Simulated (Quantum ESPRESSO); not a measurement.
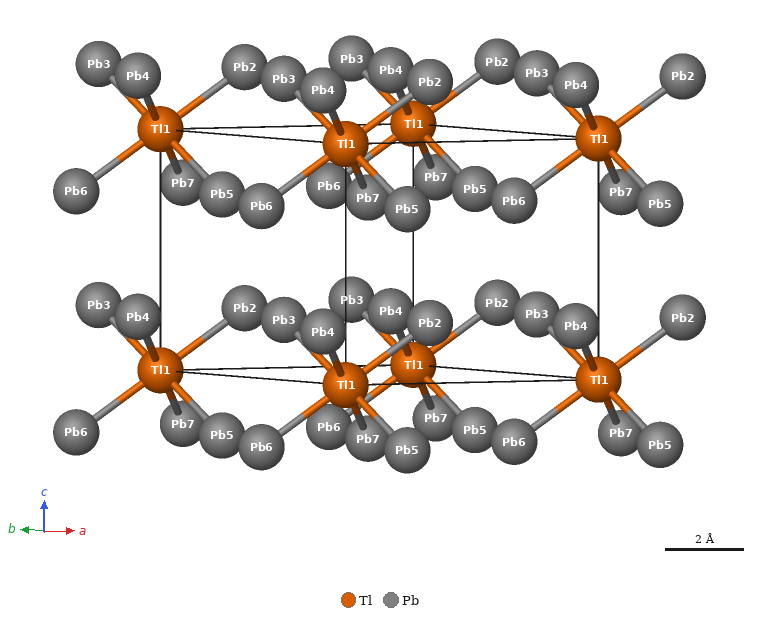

The input geometry (ball-and-stick view of the cell of the calculation, seen at an oblique angle; atoms are numbered from 1 in the order of the input). An atom can appear more than once, as a periodic image. Near neighbours in the periodic cell (some may lie outside the picture): Tl has 6 Pb at 2.75 Å; Pb has 1 Tl at 2.75 Å.

## Band-structure run of TlPb6 (part 1 of 2)

System: TlPb6 (P-31m, 7 atoms in the cell).
Method: Kohn-Sham DFT of a periodic cell, BEEF-vdW, SG15 PBE 1.2, no spin polarisation (Quantum ESPRESSO 7.5).

The structure was made by swapping elements on the sites of another compound; it need not be a known phase.

**Input**
```
&CONTROL
  calculation = 'scf'
  prefix = 'pwscf'
  outdir = './tmp'
  pseudo_dir = './pseudo'
  tprnfor = .true.
  tstress = .true.
  disk_io = 'low'
/
&SYSTEM
  ibrav = 0
  nat = 7
  ntyp = 2
  ecutwfc = 62
  nbnd = 63
  input_dft = 'beef-vdw'
  occupations = 'smearing'
  smearing = 'fd'
  degauss = 0.00734986
/
&ELECTRONS
  conv_thr = 1.4d-09
  electron_maxstep = 120
  mixing_beta = 0.5
/
ATOMIC_SPECIES
Tl   204.3800 Tl_ONCV_PBE-1.2.upf
Pb   207.2000 Pb_ONCV_PBE-1.2.upf
CELL_PARAMETERS angstrom
   6.7771014700    0.0000000000    0.0000000000
  -3.3885507400    5.8691420400    0.0000000000
   0.0000000000    0.0000000000    6.2618828000
ATOMIC_POSITIONS crystal
Tl     0.0000000000    0.0000000000    0.0000000000
Pb     0.3330000000    0.0000000000    0.2500000000
Pb     0.0000000000    0.3330000000    0.2500000000
Pb     0.6670000000    0.6670000000    0.2500000000
Pb     0.0000000000    0.6670000000    0.7500000000
Pb     0.6670000000    0.0000000000    0.7500000000
Pb     0.3330000000    0.3330000000    0.7500000000
K_POINTS automatic
3 3 3 0 0 0
```

**File pp_density.in**
```
&INPUTPP
  prefix = 'pwscf'
  outdir = './tmp'
  filplot = 'density.dat'
  plot_num = 0
/
&PLOT
  nfile = 1
  filepp(1) = 'density.dat'
  iflag = 3
  output_format = 6
  fileout = 'density.cube'
/
```

**File pp_potential.in**
```
&INPUTPP
  prefix = 'pwscf'
  outdir = './tmp'
  filplot = 'potential.dat'
  plot_num = 11
/
&PLOT
  nfile = 1
  filepp(1) = 'potential.dat'
  iflag = 3
  output_format = 6
  fileout = 'potential.cube'
/
```

**File pp_elf.in**
```
&INPUTPP
  prefix = 'pwscf'
  outdir = './tmp'
  filplot = 'elf.dat'
  plot_num = 8
/
&PLOT
  nfile = 1
  filepp(1) = 'elf.dat'
  iflag = 3
  output_format = 6
  fileout = 'elf.cube'
/
```

**File bands.in**
```
&CONTROL
  calculation = 'bands'
  prefix = 'pwscf'
  outdir = './tmp'
  pseudo_dir = './pseudo'
  disk_io = 'low'
  verbosity = 'high'
/
&SYSTEM
  ibrav = 0
  nat = 7
  ntyp = 2
  ecutwfc = 62
  nbnd = 63
  input_dft = 'beef-vdw'
  occupations = 'smearing'
  smearing = 'fd'
  degauss = 0.00734986
/
&ELECTRONS
  conv_thr = 1d-08
  electron_maxstep = 120
  mixing_beta = 0.5
  diago_full_acc = .true.
/
ATOMIC_SPECIES
Tl   204.3800 Tl_ONCV_PBE-1.2.upf
Pb   207.2000 Pb_ONCV_PBE-1.2.upf
CELL_PARAMETERS angstrom
   6.7771014700    0.0000000000    0.0000000000
  -3.3885507400    5.8691420400    0.0000000000
   0.0000000000    0.0000000000    6.2618828000
ATOMIC_POSITIONS crystal
Tl     0.0000000000    0.0000000000    0.0000000000
Pb     0.3330000000    0.0000000000    0.2500000000
Pb     0.0000000000    0.3330000000    0.2500000000
Pb     0.6670000000    0.6670000000    0.2500000000
Pb     0.0000000000    0.6670000000    0.7500000000
Pb     0.6670000000    0.0000000000    0.7500000000
Pb     0.3330000000    0.3330000000    0.7500000000
K_POINTS crystal
60
 0.0000000000  0.0000000000  0.0000000000 1
 0.0833333333  0.0000000000  0.0000000000 1
 0.1666666667  0.0000000000  0.0000000000 1
 0.2500000000  0.0000000000  0.0000000000 1
 0.3333333333  0.0000000000  0.0000000000 1
 0.4166666667  0.0000000000  0.0000000000 1
 0.5000000000  0.0000000000  0.0000000000 1
 0.4444444444  0.1111111111  0.0000000000 1
 0.3888888889  0.2222222222  0.0000000000 1
 0.3333333333  0.3333333333  0.0000000000 1
 0.2916666667  0.2916666667  0.0000000000 1
 0.2500000000  0.2500000000  0.0000000000 1
 0.2083333333  0.2083333333  0.0000000000 1
 0.1666666667  0.1666666667  0.0000000000 1
 0.1250000000  0.1250000000  0.0000000000 1
 0.0833333333  0.0833333333  0.0000000000 1
 0.0416666667  0.0416666667  0.0000000000 1
 0.0000000000  0.0000000000  0.0000000000 1
 0.0000000000  0.0000000000  0.0833333333 1
 0.0000000000  0.0000000000  0.1666666667 1
 0.0000000000  0.0000000000  0.2500000000 1
 0.0000000000  0.0000000000  0.3333333333 1
 0.0000000000  0.0000000000  0.4166666667 1
 0.0000000000  0.0000000000  0.5000000000 1
 0.0714285714  0.0000000000  0.5000000000 1
 0.1428571429  0.0000000000  0.5000000000 1
 0.2142857143  0.0000000000  0.5000000000 1
 0.2857142857  0.0000000000  0.5000000000 1
 0.3571428571  0.0000000000  0.5000000000 1
 0.4285714286  0.0000000000  0.5000000000 1
 0.5000000000  0.0000000000  0.5000000000 1
 0.4583333333  0.0833333333  0.5000000000 1
 0.4166666667  0.1666666667  0.5000000000 1
 0.3750000000  0.2500000000  0.5000000000 1
 0.3333333333  0.3333333333  0.5000000000 1
 0.2962962963  0.2962962963  0.5000000000 1
 0.2592592593  0.2592592593  0.5000000000 1
 0.2222222222  0.2222222222  0.5000000000 1
 0.1851851852  0.1851851852  0.5000000000 1
 0.1481481481  0.1481481481  0.5000000000 1
 0.1111111111  0.1111111111  0.5000000000 1
 0.0740740741  0.0740740741  0.5000000000 1
 0.0370370370  0.0370370370  0.5000000000 1
 0.0000000000  0.0000000000  0.5000000000 1
 0.5000000000  0.0000000000  0.5000000000 1
 0.5000000000  0.0000000000  0.4285714286 1
 0.5000000000  0.0000000000  0.3571428571 1
 0.5000000000  0.0000000000  0.2857142857 1
 0.5000000000  0.0000000000  0.2142857143 1
 0.5000000000  0.0000000000  0.1428571429 1
 0.5000000000  0.0000000000  0.0714285714 1
 0.5000000000  0.0000000000  0.0000000000 1
 0.3333333333  0.3333333333  0.0000000000 1
 0.3333333333  0.3333333333  0.0714285714 1
 0.3333333333  0.3333333333  0.1428571429 1
 0.3333333333  0.3333333333  0.2142857143 1
 0.3333333333  0.3333333333  0.2857142857 1
 0.3333333333  0.3333333333  0.3571428571 1
 0.3333333333  0.3333333333  0.4285714286 1
 0.3333333333  0.3333333333  0.5000000000 1
```

Launch command:
```bash
OMP_NUM_THREADS=1 pw.x -in pw.in > pw.out
OMP_NUM_THREADS=1 pp.x -in pp_density.in > pp_density.out
OMP_NUM_THREADS=1 pp.x -in pp_potential.in > pp_potential.out
OMP_NUM_THREADS=1 pp.x -in pp_elf.in > pp_elf.out
OMP_NUM_THREADS=1 pw.x -in bands.in > bands.out
```

**The program's output**
```
This program is part of the open-source Quantum ESPRESSO suite
     for quantum simulation of materials; please cite
         "P. Giannozzi et al., J. Phys.:Condens. Matter 21 395502 (2009);
         "P. Giannozzi et al., J. Phys.:Condens. Matter 29 465901 (2017);
         "P. Giannozzi et al., J. Chem. Phys. 152 154105 (2020);
          URL
     in publications or presentations arising from this work. More details at

     **************************************************************************
     Initializing libbeef V0.1.2 with the BEEF-vdW functional.
     Citation: Wellendorff et al., PRB 85, 235149 (2012).
     **************************************************************************

     IMPORTANT: XC functional enforced from input :
     Exchange-correlation= BEEF-VDW
                           (   1   4  43  14   2   0   0)
     Any further DFT definition will be discarded
     Please, verify this is what you really want

     Message from routine setup:
     using ibrav=0 with symmetry is DISCOURAGED, use correct ibrav instead

     G-vector sticks info
     --------------------
     sticks:   dense  smooth     PW     G-vecs:    dense   smooth      PW
     Sum        2803    2803    769               110801   110801   15895

     Using Slab Decomposition

     bravais-lattice index     =            0
     lattice parameter (alat)  =      12.8069  a.u.
     unit-cell volume          =    1680.8159 (a.u.)^3
     number of atoms/cell      =            7
     number of atomic types    =            2
     number of electrons       =        97.00
     number of Kohn-Sham states=           63
     kinetic-energy cutoff     =      62.0000  Ry
     charge density cutoff     =     248.0000  Ry
     scf convergence threshold =      1.4E-09
     mixing beta               =       0.5000
     number of iterations used =            8  plain     mixing
     Exchange-correlation= BEEF-VDW
                           (   1   4  43  14   2   0   0)

     celldm(1)=  12.806866  celldm(2)=   0.000000  celldm(3)=   0.000000
     celldm(4)=   0.000000  celldm(5)=   0.000000  celldm(6)=   0.000000

     crystal axes: (cart. coord. in units of alat)
               a(1) = (   1.000000   0.000000   0.000000 )
               a(2) = (  -0.500000   0.866025   0.000000 )
               a(3) = (   0.000000   0.000000   0.923977 )

     reciprocal axes: (cart. coord. in units 2 pi/alat)
               b(1) = (  1.000000  0.577350 -0.000000 )
               b(2) = (  0.000000  1.154701  0.000000 )
               b(3) = (  0.000000 -0.000000  1.082279 )

     PseudoPot. # 1 for Tl read from file:
     Tl_ONCV_PBE-1.2.upf
     Pseudo is Norm-conserving, Zval = 13.0
     Generated using ONCVPSP code by D. R. Hamann
     Using radial grid of  602 points,  8 beta functions with:
                l(1) =   0
                l(2) =   0
                l(3) =   1
                l(4) =   1
                l(5) =   2
                l(6) =   2
                l(7) =   3
                l(8) =   3

     PseudoPot. # 2 for Pb read from file:
     Pb_ONCV_PBE-1.2.upf
     Pseudo is Norm-conserving, Zval = 14.0
     Generated using ONCVPSP code by D. R. Hamann
     Using radial grid of  602 points,  8 beta functions with:
                l(1) =   0
                l(2) =   0
                l(3) =   1
                l(4) =   1
                l(5) =   2
                l(6) =   2
                l(7) =   3
                l(8) =   3

     atomic species   valence    mass     pseudopotential
     Tl               13.00   204.38000     Tl( 1.00)
     Pb               14.00   207.20000     Pb( 1.00)

     12 Sym. Ops., with inversion, found

   Cartesian axes

     site n.     atom                  positions (alat units)
         1        Tl     tau(   1) = (   0.0000000   0.0000000   0.0000000  )
         2        Pb     tau(   2) = (   0.3330000   0.0000000   0.2309941  )
         3        Pb     tau(   3) = (  -0.1665000   0.2883865   0.2309941  )
         4        Pb     tau(   4) = (   0.3335000   0.5776389   0.2309941  )
         5        Pb     tau(   5) = (  -0.3335000   0.5776389   0.6929824  )
         6        Pb     tau(   6) = (   0.6670000   0.0000000   0.6929824  )
         7        Pb     tau(   7) = (   0.1665000   0.2883865   0.6929824  )

     number of k points=     7  Fermi-Dirac smearing, width (Ry)=  0.0073
                       cart. coord. in units 2pi/alat
        k(    1) = (   0.0000000   0.0000000   0.0000000), wk =   0.0740741
        k(    2) = (   0.0000000   0.0000000   0.3607595), wk =   0.1481481
        k(    3) = (   0.0000000   0.3849002   0.0000000), wk =   0.4444444
        k(    4) = (   0.0000000   0.3849002   0.3607595), wk =   0.8888889
        k(    5) = (   0.3333333   0.5773503   0.0000000), wk =   0.1481481
        k(    6) = (   0.3333333   0.5773503   0.3607595), wk =   0.1481481
        k(    7) = (  -0.3333333  -0.5773503   0.3607595), wk =   0.1481481

     Dense  grid:   110801 G-vectors     FFT dimensions: (  72,  72,  60)

     Initial potential from superposition of free atoms

     starting charge      96.2760, renormalised to      97.0000

     %%%%%%%%%%%%%%%%%%%%%%%%%%%%%%%%%%%%%%%%%%%%%%%%%%%%%%%%%%%%%%%%%%%%%%%%
     %                                                                      %
     % You are using vdW-DF, which was implemented by the Thonhauser group. %
     % Please cite the following two papers that made this development      %
     % possible and the two reviews that describe the various versions:     %
     %                                                                      %
     %   T. Thonhauser et al., PRL 115, 136402 (2015).                      %
     %   T. Thonhauser et al., PRB 76, 125112 (2007).                       %
     %   K. Berland et al., Rep. Prog. Phys. 78, 066501 (2015).             %
     %   D.C. Langreth et al., J. Phys.: Condens. Matter 21, 084203 (2009). %
     %                                                                      %
     % If you are calculating stress with vdW-DF, please also cite:         %
     %                                                                      %
     %   R. Sabatini et al., J. Phys.: Condens. Matter 24, 424209 (2012).   %
     %                                                                      %
     %%%%%%%%%%%%%%%%%%%%%%%%%%%%%%%%%%%%%%%%%%%%%%%%%%%%%%%%%%%%%%%%%%%%%%%%

     %%%%%%%%%%%%%%%%%%%%%%%%%%%%%%%%%%%%%%%%%%%%%%%%%%%%%%%%%%%%%%%%%%%%%%%%
     %                                                                      %
     %  vdW-DF NEWS:                                                        %
     %                                                                      %
     %  * vdW-DF3 is now available. DOI: 10.1021/acs.jctc.0c00471           %
     %    use with input_dft = 'vdW-DF3-opt1' or 'vdW-DF3-opt2'             %
     %                                                                      %
     %  * Unscreened and range-separated hybrid vdW-DF-cx functionals       %
     %    DOI: 10.1063/1.4986522 and 10.1088/1361-648X/ac2ad2               %
     %    use with input_dft = 'vdW-DF-cx0'    and 'vdW-DF-ahcx'            %
     %  * Unscreened and range-separated hybrid vdW-DF2-b86r functionals    %
     %    DOI: 10.1063/1.4986522 and DOI: 10.1103/PhysRevX.12.041003        %
     %    use with input_dft = 'vdW-DF2-br0' and 'vdW-DF2-ahbr'             %
     %                                                                      %
     %%%%%%%%%%%%%%%%%%%%%%%%%%%%%%%%%%%%%%%%%%%%%%%%%%%%%%%%%%%%%%%%%%%%%%%%

     Starting wfcs are random

     Self-consistent Calculation

     iteration #  1     ecut=    62.00 Ry     beta= 0.50
     Davidson diagonalization with overlap
     ethr =  1.00E-02,  avg # of iterations =  9.4

     Threshold (ethr) on eigenvalues was too large:
     Diagonalizing with lowered threshold

     Davidson diagonalization with overlap
     ethr =  7.53E-05,  avg # of iterations =  6.4

     total energy              =    -776.90776556 Ry
     estimated scf accuracy    <       0.04246550 Ry

     iteration #  2     ecut=    62.00 Ry     beta= 0.50
     Davidson diagonalization with overlap
     ethr =  4.38E-05,  avg # of iterations =  2.0

     total energy              =    -776.91379446 Ry
     estimated scf accuracy    <       0.00520804 Ry

     iteration #  3     ecut=    62.00 Ry     beta= 0.50
     Davidson diagonalization with overlap
     ethr =  5.37E-06,  avg # of iterations =  3.9

     total energy              =    -776.91497647 Ry
     estimated scf accuracy    <       0.00245837 Ry

     iteration #  4     ecut=    62.00 Ry     beta= 0.50
     Davidson diagonalization with overlap
     ethr =  2.53E-06,  avg # of iterations =  2.0

     total energy              =    -776.91553078 Ry
     estimated scf accuracy    <       0.00015232 Ry

     iteration #  5     ecut=    62.00 Ry     beta= 0.50
     Davidson diagonalization with overlap
     ethr =  1.57E-07,  avg # of iterations =  2.1

     total energy              =    -776.91556342 Ry
     estimated scf accuracy    <       0.00001406 Ry

     iteration #  6     ecut=    62.00 Ry     beta= 0.50
     Davidson diagonalization with overlap
     ethr =  1.45E-08,  avg # of iterations =  2.0

     total energy              =    -776.91556752 Ry
     estimated scf accuracy    <       0.00000285 Ry

     iteration #  7     ecut=    62.00 Ry     beta= 0.50
     Davidson diagonalization with overlap
     ethr =  2.94E-09,  avg # of iterations =  2.0

     total energy              =    -776.91556851 Ry
     estimated scf accuracy    <       0.00000017 Ry

     iteration #  8     ecut=    62.00 Ry     beta= 0.50
     Davidson diagonalization with overlap
     ethr =  1.79E-10,  avg # of iterations =  2.9

     total energy              =    -776.91556863 Ry
     estimated scf accuracy    <       0.00000003 Ry

     iteration #  9     ecut=    62.00 Ry     beta= 0.50
     Davidson diagonalization with overlap
     ethr =  2.75E-11,  avg # of iterations =  2.6

     total energy              =    -776.91556865 Ry
     estimated scf accuracy    <          4.4E-09 Ry

     iteration # 10     ecut=    62.00 Ry     beta= 0.50
     Davidson diagonalization with overlap
     ethr =  4.56E-12,  avg # of iterations =  3.0

     End of self-consistent calculation

          k = 0.0000 0.0000 0.0000 ( 13847 PWs)   bands (ev):

    -8.0126  -7.9924  -7.9924  -7.8951  -7.8951  -7.8649  -7.8649  -7.8604
    -7.8604  -7.8586  -7.8257  -7.8230  -7.8230  -7.8082  -7.8082  -7.7977
    -7.7901  -7.7901  -7.7891  -7.7867  -7.7867  -7.7798  -7.7577  -7.7577
    -7.7518  -7.7518  -7.7419  -7.7244  -7.7244  -7.7216  -3.3509  -3.3509
    -3.0459  -3.0459  -3.0392  -1.6822   1.1769   1.4555   1.4555   2.1340
     2.1340   3.3546   6.9929   7.7000   8.2998   8.2998   8.5567   9.0774
     9.0774   9.7544   9.7544  10.2988  10.4905  10.4905  11.7531  13.2129
    13.2129  13.8757  13.8757  14.3856  14.4334  15.8051  16.3922

          k = 0.0000 0.0000 0.3608 ( 13848 PWs)   bands (ev):

    -7.9838  -7.9796  -7.9796  -7.9133  -7.9133  -7.8780  -7.8681  -7.8681
    -7.8563  -7.8322  -7.8302  -7.8302  -7.8289  -7.8153  -7.8153  -7.7992
    -7.7992  -7.7896  -7.7885  -7.7811  -7.7683  -7.7683  -7.7620  -7.7585
    -7.7585  -7.7490  -7.7350  -7.7350  -7.7263  -7.7263  -3.3586  -3.3586
    -3.0471  -3.0471  -3.0377  -1.3998   0.2898   1.5537   1.5537   2.1896
     2.1896   4.1053   7.1449   7.1449   7.6601   8.0220   8.0220   8.1432
     8.2561   9.3325  11.3840  11.9406  11.9406  12.3766  12.3766  13.3506
    13.3506  13.6123  13.7896  13.7896  15.9215  16.1401  16.6164

          k = 0.0000 0.3849 0.0000 ( 13848 PWs)   bands (ev):

    -8.0091  -7.9795  -7.9657  -7.9141  -7.8989  -7.8946  -7.8831  -7.8757
    -7.8658  -7.8424  -7.8344  -7.8265  -7.8166  -7.8160  -7.8016  -7.8012
    -7.7948  -7.7892  -7.7826  -7.7773  -7.7762  -7.7681  -7.7675  -7.7545
    -7.7486  -7.7466  -7.7326  -7.7299  -7.7295  -7.7151  -3.3506  -3.3475
    -3.0470  -3.0440  -3.0366  -1.3480   0.3917   1.0667   1.4641   2.1014
     2.3117   4.2124   7.1512   7.7246   7.9155   7.9292   8.1137   9.0293
     9.7088  10.2553  10.3493  10.5394  11.0775  11.1731  12.0344  12.3549
    12.6691  13.4265  13.4765  13.9116  15.3946  15.8214  16.5927

          k = 0.0000 0.3849 0.3608 ( 13862 PWs)   bands (ev):
```

Run time: the BEEF-vdW band structure behind this (7 atoms in its input) took 12 min (wall time) on one thread of AMD EPYC 9R45 (Zen 5). The host was shared, so the time is rough.
